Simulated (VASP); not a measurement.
# Sc3CoC4 with r2SCAN: from relaxation to properties, part 3 of 4

What structure and properties does r2SCAN give Sc3CoC4, and how near are they to the measured ones? The start is a cell from a database of measured crystal structures.

VASP 6.6.1, plane waves and PAW; the level of theory is named at each step.

So far, moment of the cell, from the last line of the log (μB): step 2 (full relaxation (r2SCAN)) 0.0998; step 3 (single point with fields (r2SCAN)) 0.103. The relaxed cell has a, b, c = 3.438, 4.325, 11.943 Å (conventional setting).

## Step 4: Bands along the symmetry lines (r2SCAN)

This step: r2SCAN, spin-polarised from a ferromagnetic start; plane waves and PAW (Sc_sv, Co, C) (VASP 6.6.1).

Levels along the symmetry lines show where the bands peak and cross; KPOINTS_OPT computes them in the converged potential.

File INCAR:

```
SYSTEM = Sc3CoC4
PREC = Accurate
ENCUT = 520
EDIFF = 1E-06
NELM = 100
ISMEAR = 0
SIGMA = 0.05
LREAL = .FALSE.
ALGO = Normal
METAGGA = R2SCAN
LASPH = .TRUE.
NBANDS = 54
ISPIN = 2
MAGMOM = 0.005 0.003 0.003 0.087 -0 -0 -0 -0
LMAXMIX = 4
LORBIT = 11
LWAVE = .FALSE.
LCHARG = .FALSE.
KPAR = 4
```

File POSCAR:

```
Sc3CoC4
1.0
   -3.4378842987      0.0000000000      0.0000000000
    0.0000000000      4.3248151082      0.0000000000
    1.7189421493     -2.1624075541     -5.9715049051
Sc Co C
3 1 4
Direct
    0.0000000000      0.5000000000      0.0000000000
    0.1880829397      0.1880829397      0.3761658795
    0.8119170603      0.8119170603      0.6238341205
    0.5000000000      0.0000000000      0.0000000000
    0.3765348697      0.2087679049      0.7530697394
    0.3765348697      0.5443018345      0.7530697394
    0.6234651303      0.7912320951      0.2469302606
    0.6234651303      0.4556981655      0.2469302606
```

File KPOINTS:

```
Automatic mesh
0
Gamma
8 8 8
0 0 0
```

File KPOINTS_OPT:

```
Line mode
12
Line-mode
Reciprocal
  0.00000000   0.00000000   0.00000000 GAMMA
  0.54143095   0.00000000  -0.27071548 X

  0.54143095   0.00000000  -0.27071548 X
  0.54143095   0.43443418  -0.48793257 L

  0.54143095   0.43443418  -0.48793257 L
  0.50000000   0.50000000  -0.50000000 T

  0.50000000   0.50000000  -0.50000000 T
  0.50000000   0.50000000  -0.25000000 W

  0.50000000   0.50000000  -0.25000000 W
  0.50000000   0.00000000   0.00000000 R

  0.50000000   0.00000000   0.00000000 R
  0.45856905   0.00000000   0.27071548 X1

  0.45856905   0.00000000   0.27071548 X1
  0.00000000   0.00000000   0.50000000 Z

  0.00000000   0.00000000   0.50000000 Z
  0.00000000   0.00000000   0.00000000 GAMMA

  0.00000000   0.00000000   0.00000000 GAMMA
  0.00000000   0.56556582  -0.28278291 Y

  0.00000000   0.56556582  -0.28278291 Y
  0.00000000   0.50000000   0.00000000 S

  0.00000000   0.50000000   0.00000000 S
  0.50000000   0.50000000  -0.25000000 W

  0.45856905   0.56556582  -0.51206743 L1
  0.00000000   0.56556582  -0.28278291 Y

  0.00000000   0.43443418   0.28278291 Y1
  0.00000000   0.00000000   0.50000000 Z
```

Potentials, in the order of the species: Sc_sv, Co and C (PBE family, release 64).

Launch:

```
mpirun -np 4 vasp_std
```

Log:

```text
[banner, memory and clock lines left out]
running    4 mpi-ranks, on    1 nodes
 distrk:  each k-point on    1 cores,    4 groups
 distr:  one band on    1 cores,    1 groups

 POSCAR found type information on POSCAR ScCoC
 POSCAR found :  3 types and       8 ions
 [... a notice as in an earlier step ...]

 LDA part: xc-table for (None), standard interpolation
 POSCAR, INCAR and KPOINTS ok, starting setup
 FFT: planning ... GRIDC
 FFT: planning ... GRID_SOFT
 FFT: planning ... GRID
 WAVECAR not read
 entering main loop
       N       E                     dE             d eps       ncg     rms          rms(c)
DAV:   1     0.762766994737E+03    0.76277E+03   -0.24753E+04 20584   0.124E+03
DAV:   2    -0.323383008882E+02   -0.79511E+03   -0.75741E+03 20520   0.449E+02
DAV:   3    -0.112518106004E+03   -0.80180E+02   -0.74821E+02 27898   0.152E+02
DAV:   4    -0.118330952846E+03   -0.58128E+01   -0.56613E+01 33120   0.438E+01
DAV:   5    -0.118455383090E+03   -0.12443E+00   -0.12415E+00 33224   0.800E+00    0.353E+01
DAV:   6    -0.124745912233E+03   -0.62905E+01   -0.37883E+02 29992   0.112E+02    0.711E+01
DAV:   7    -0.960419737564E+02    0.28704E+02   -0.39348E+01 31808   0.633E+01    0.180E+01
DAV:   8    -0.927667647749E+02    0.32752E+01   -0.18678E+01 27128   0.555E+01    0.170E+01
DAV:   9    -0.915094615452E+02    0.12573E+01   -0.14318E+01 30854   0.205E+01    0.648E+00
DAV:  10    -0.914546921874E+02    0.54769E-01   -0.75774E-01 31824   0.505E+00    0.430E+00
DAV:  11    -0.913737689665E+02    0.80923E-01   -0.12154E-01 33668   0.323E+00    0.214E+00
DAV:  12    -0.913680198480E+02    0.57491E-02   -0.23120E-02 31458   0.897E-01    0.155E+00
DAV:  13    -0.913632164561E+02    0.48034E-02   -0.49713E-03 34152   0.496E-01    0.867E-01
DAV:  14    -0.913604440771E+02    0.27724E-02   -0.27762E-03 28424   0.376E-01    0.483E-01
DAV:  15    -0.913597184637E+02    0.72561E-03   -0.13766E-03 36672   0.196E-01    0.275E-01
DAV:  16    -0.913594937512E+02    0.22471E-03   -0.33002E-04 36480   0.119E-01    0.136E-01
DAV:  17    -0.913594332224E+02    0.60529E-04   -0.14079E-04 35458   0.764E-02    0.416E-02
DAV:  18    -0.913594336838E+02   -0.46143E-06   -0.20744E-05 28906   0.211E-02    0.253E-02
DAV:  19    -0.913594335699E+02    0.11394E-06   -0.23963E-06 15584   0.106E-02
   1 F= -.91359434E+02 E0= -.91357252E+02  d E =-.436320E-02  mag=     0.0355
 Start KPOINTS_OPT (optional k-point list driver)
k-point batch [1-95\156]
       N       E                     dE             ncg
DAV:   1     0.241131858665E+05   -0.12999E+06    20608
DAV:   2    -0.496214154840E+05   -0.73735E+05    20526
DAV:   3    -0.559494323948E+05   -0.63280E+04    23738
DAV:   4    -0.564019024216E+05   -0.45247E+03    32248
DAV:   5    -0.564082117572E+05   -0.63093E+01    31654
DAV:   6    -0.564083593058E+05   -0.14755E+00    32168
DAV:   7    -0.564083654602E+05   -0.61544E-02    32978
DAV:   8    -0.564083658290E+05   -0.36873E-03    32192
DAV:   9    -0.564083658496E+05   -0.20637E-04    24330
DAV:  10    -0.564083658513E+05   -0.16559E-05    14256
DAV:  11    -0.564083658520E+05   -0.69823E-06    13682
k-point batch [96-156\156]
       N       E                     dE             ncg
DAV:   1     0.549761963208E+05   -0.60984E+05    13240
DAV:   2     0.742547901272E+04   -0.47551E+05    13182
DAV:   3     0.319324617408E+04   -0.42322E+04    15426
DAV:   4     0.287669326473E+04   -0.31655E+03    20632
DAV:   5     0.287203120442E+04   -0.46621E+01    20392
DAV:   6     0.287193740710E+04   -0.93797E-01    20372
DAV:   7     0.287193285725E+04   -0.45498E-02    21160
DAV:   8     0.287193257939E+04   -0.27786E-03    20952
DAV:   9     0.287193256236E+04   -0.17026E-04    15024
DAV:  10     0.287193256121E+04   -0.11561E-05     9450
DAV:  11     0.287193256077E+04   -0.43956E-06     8808
```

Elapsed: 16 min, on 4 MPI ranks of Intel Xeon 6975P-C (Granite Rapids), shared host; peak memory 4.5 GiB; 55 min of CPU time.

Parts of OUTCAR (step 4):

```text
The static configuration has the point symmetry D_2h.

 Found     95 irreducible k-points:

   k-points           NKPTS =     95   k-points in BZ     NKDIM =     95   number of bands    NBANDS=     54

   NELECT =      58.0000    total number of electrons

 E-fermi :   6.9295

 spin component 1
 k-point     1 :       0.0000    0.0000    0.0000
  band No.  band energies     occupation
    ...
     23       3.9217      1.00000
     24       4.2989      1.00000
     25       5.0646      1.00000
     26       5.4832      1.00000
     27       5.7741      1.00000
     28       7.0741      0.00002
     29       7.5765      0.00000
     30       7.7023      0.00000
     31       7.7125      0.00000
     32       7.9015      0.00000
    ...

 k-point     2 :       0.1250    0.0000    0.0000
  band No.  band energies     occupation
    ...
     24       4.3329      1.00000
     25       4.9624      1.00000
     26       5.5445      1.00000
     27       5.6736      1.00000
     28       6.7872      0.99997
     29       7.0293      0.00239
     30       7.5604      0.00000
     31       7.8440      0.00000
     32       8.3173      0.00000
     33       8.7475      0.00000
    ...

 k-point     3 :       0.2500    0.0000    0.0000
  band No.  band energies     occupation
    ...
     25       4.8107      1.00000
     26       5.4539      1.00000
     27       5.6758      1.00000
     28       6.0895      1.00000
     29       6.5007      1.00000
     30       7.6855      0.00000
     31       7.8726      0.00000
     32       8.2602      0.00000
     33       9.6181      0.00000
     34       9.6310      0.00000
    ...

 k-point     4 :       0.3750    0.0000    0.0000
  band No.  band energies     occupation
    ...
     25       5.1736      1.00000
     26       5.3069      1.00000
     27       5.5072      1.00000
     28       5.8052      1.00000
     29       6.0466      1.00000
     30       6.9846      0.05957
     31       7.8573      0.00000
     32       8.7837      0.00000
     33       9.4272      0.00000
     34       9.9870      0.00000
    ...

  Total        0.0768208      0.0366626      0.0747844      0.0000000      0.0000000      0.0000000
  in kB        1.3862659      0.6615931      1.3495184      0.0000000      0.0000000      0.0000000
  external PRESSURE =       1.1324591 kB  Pullay stress =       0.0000000 kB

 POSITION                                       TOTAL-FORCE (eV/Angst)
 -----------------------------------------------------------------------------------
      0.00000      2.16241      0.00000         0.000000     -0.000000     -0.000000
      0.00000     -0.00000     -2.24628        -0.000000     -0.000000     -0.005358
     -1.71894      2.16241     -3.72523         0.000000      0.000000      0.005358
     -1.71894      0.00000      0.00000         0.000000      0.000000     -0.000000
     -0.00000     -0.72556     -4.49696        -0.000000      0.006622     -0.005096
     -0.00000      0.72556     -4.49696        -0.000000     -0.006622     -0.005096
     -1.71894      2.88797     -1.47455         0.000000     -0.006622      0.005096
     -1.71894      1.43685     -1.47455         0.000000      0.006622      0.005096
 -----------------------------------------------------------------------------------
    total drift:                               -0.000000      0.000000      0.000000

  FREE ENERGIE OF THE ION-ELECTRON SYSTEM (eV)
  ---------------------------------------------------
  free  energy   TOTEN  =       -91.3594335699 eV

  energy  without entropy=      -91.3550703714  energy(sigma->0) =      -91.35725197

 total charge
# of ion       s       p       d       tot
------------------------------------------
    1        2.190   6.234   1.213   9.638
    2        2.200   6.221   1.143   9.564
    3        2.200   6.221   1.143   9.564
    4        0.484   0.656   7.356   8.496
    5        0.879   1.564   0.000   2.444
    6        0.879   1.564   0.000   2.444
    7        0.879   1.564   0.000   2.444
    8        0.879   1.564   0.000   2.444
--------------------------------------------------
tot         10.592  25.589  10.856  47.036

 magnetization (x)
# of ion       s       p       d       tot
------------------------------------------
    1        0.000   0.000   0.002   0.002
    2        0.000   0.000   0.001   0.001
    3        0.000   0.000   0.001   0.001
    4        0.000   0.001   0.027   0.029
    5       -0.000   0.000   0.000   0.000
    6       -0.000   0.000   0.000   0.000
    7       -0.000   0.000   0.000   0.000
    8       -0.000   0.000   0.000   0.000
--------------------------------------------------
tot          0.001   0.002   0.030   0.033

[... 7 parts as in an earlier step ...]

[... 9 further parts left out ...]
```

The cell is typed on its shortest vectors, so the axes of tensors and the coordinates of k-points follow the printed cell and not the standard setting.

Numbers from this step:

```yaml
electronic_steps: 19
bands: 54
free_energy_toten: -91.3594 eV
energy_at_zero_smearing: -91.3573 eV
pressure: 0.1132 GPa
moment_of_the_cell_from_the_last_line_of_the_log: 0.0355 μB
```

Spin moment in the PAW sphere by atom:

```
atom  spin moment in the PAW sphere (μB)
 Sc1                              0.0020
 Sc2                              0.0010
 Sc3                              0.0010
 Co4                              0.0290
  C5                              0.0000
  C6                              0.0000
  C7                              0.0000
  C8                              0.0000
```

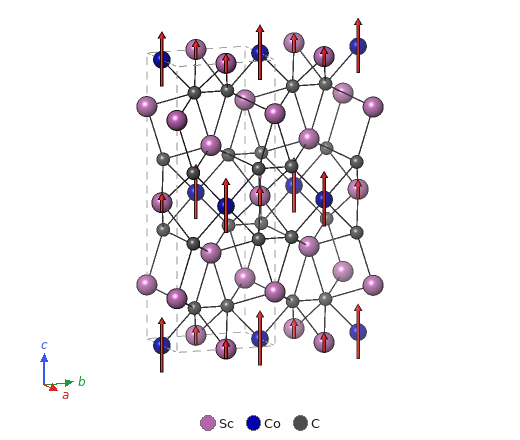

Spin moment in the PAW sphere as arrows, the longest 0.029 μB. Up and down stand for the sign. Arrows give size and sign along the axis of quantisation, drawn up and down the page. Each arrow also spans its atom, so small moments look longer than they are. 1×2×1 conventional cells are drawn. Some periodic images of atoms are drawn too.

Spin up. Electronic bands along the path, in eV, zero at the Fermi level; # counts the bands kept:

```
     point    #12    #13    #14    #15    #16   #17   #18   #19
         Γ  -1.45  -1.16   0.14   0.65   0.77  0.78  0.97  1.40
         X  -1.63  -1.25  -1.19  -1.09  -0.58  1.06  2.05  2.26
         L  -1.69  -1.08  -0.82  -0.49   0.01  1.29  1.66  2.66
         T  -1.85  -1.15  -0.80  -0.40   0.00  1.24  1.77  2.52
         W  -1.81  -1.24  -0.83  -0.31   0.04  0.96  2.22  2.56
         R  -1.68  -1.12  -1.10  -1.06  -0.73  1.00  2.12  2.31
        X1  -1.63  -1.25  -1.19  -1.09  -0.58  1.06  2.05  2.26
         Z  -1.17  -1.13  -0.99  -0.35   0.07  1.17  2.47  2.48
         Γ  -1.45  -1.16   0.14   0.65   0.77  0.78  0.97  1.40
         Y  -1.38  -1.13  -0.91  -0.48   1.11  1.20  2.06  2.13
         S  -1.36  -1.13  -1.03  -0.59   1.18  1.53  2.02  2.26
         W  -1.81  -1.24  -0.83  -0.31   0.04  0.96  2.22  2.56
jump to L1  -1.69  -1.08  -0.82  -0.49   0.01  1.29  1.66  2.66
         Y  -1.38  -1.13  -0.91  -0.48   1.11  1.20  2.06  2.13
jump to Y1  -1.38  -1.13  -0.91  -0.48   1.11  1.20  2.06  2.13
         Z  -1.17  -1.13  -0.99  -0.35   0.07  1.17  2.47  2.48
```

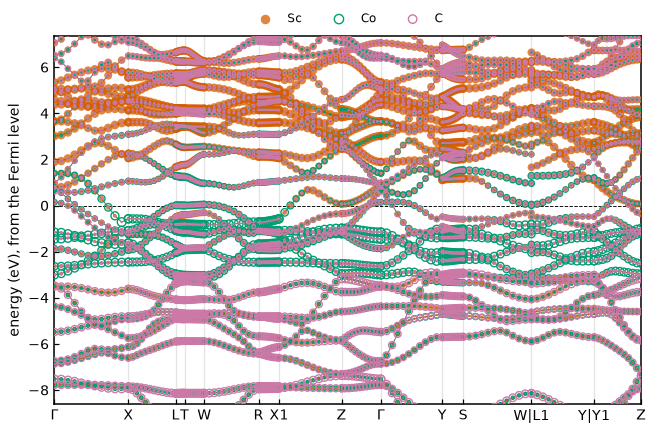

Electronic bands along the path; dots are coloured as in the legend, and their area grows with the weight.

Spin down. The electronic bands at the labelled points (eV, zero at the Fermi level; # counts the bands kept):

```
     point    #12    #13    #14    #15    #16   #17   #18   #19
         Γ  -1.42  -1.13   0.16   0.65   0.77  0.80  0.98  1.42
         X  -1.60  -1.23  -1.18  -1.07  -0.53  1.08  2.06  2.27
         L  -1.68  -1.05  -0.78  -0.49   0.03  1.31  1.67  2.67
         T  -1.84  -1.12  -0.76  -0.40   0.02  1.27  1.77  2.53
         W  -1.80  -1.22  -0.78  -0.31   0.06  0.98  2.23  2.56
         R  -1.65  -1.12  -1.10  -1.04  -0.67  1.01  2.12  2.32
        X1  -1.60  -1.23  -1.18  -1.07  -0.53  1.08  2.06  2.27
         Z  -1.14  -1.13  -0.96  -0.35   0.08  1.19  2.47  2.48
         Γ  -1.42  -1.13   0.16   0.65   0.77  0.80  0.98  1.42
         Y  -1.36  -1.11  -0.91  -0.47   1.11  1.22  2.07  2.14
         S  -1.33  -1.13  -1.01  -0.59   1.18  1.55  2.02  2.27
         W  -1.80  -1.22  -0.78  -0.31   0.06  0.98  2.23  2.56
jump to L1  -1.68  -1.05  -0.78  -0.49   0.03  1.31  1.67  2.67
         Y  -1.36  -1.11  -0.91  -0.47   1.11  1.22  2.07  2.14
jump to Y1  -1.36  -1.11  -0.91  -0.47   1.11  1.22  2.07  2.14
         Z  -1.14  -1.13  -0.96  -0.35   0.08  1.19  2.47  2.48
```

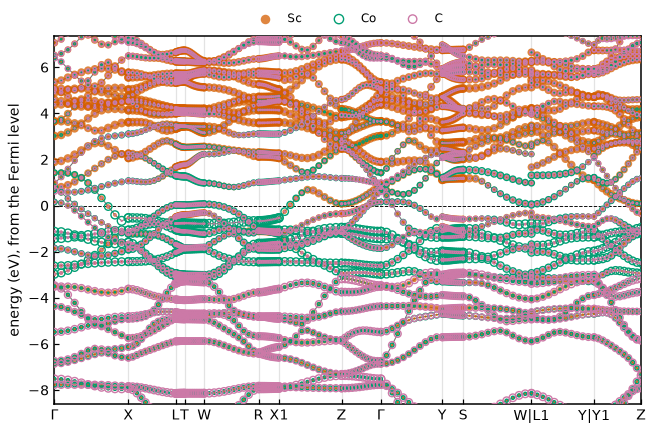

Electronic bands along the path; dots are coloured as in the legend, and their area grows with the weight.

There is no gap at this level.

(Part 3 of 4 ends here.)

[Lines on the potential files, build, host, timing and source positions are cut from VASP's logs without a mark.]

[Logs are printed without paths, hosts, clocks, repeated set-up lines and the standing remarks that a program may print on its own settings, such as how far it seeks lower states.]

[Hosts, paths, dates, database ids (printed as entryN), source tags and the programs' standing remarks are cut or masked in the printed files.]

[A measured line is paired with the nearest computed mode of its activity, which favours agreement.]

[In band tables of VASP the shares of atoms and orbitals are scaled to a sum of 1 inside the atoms' spheres.]
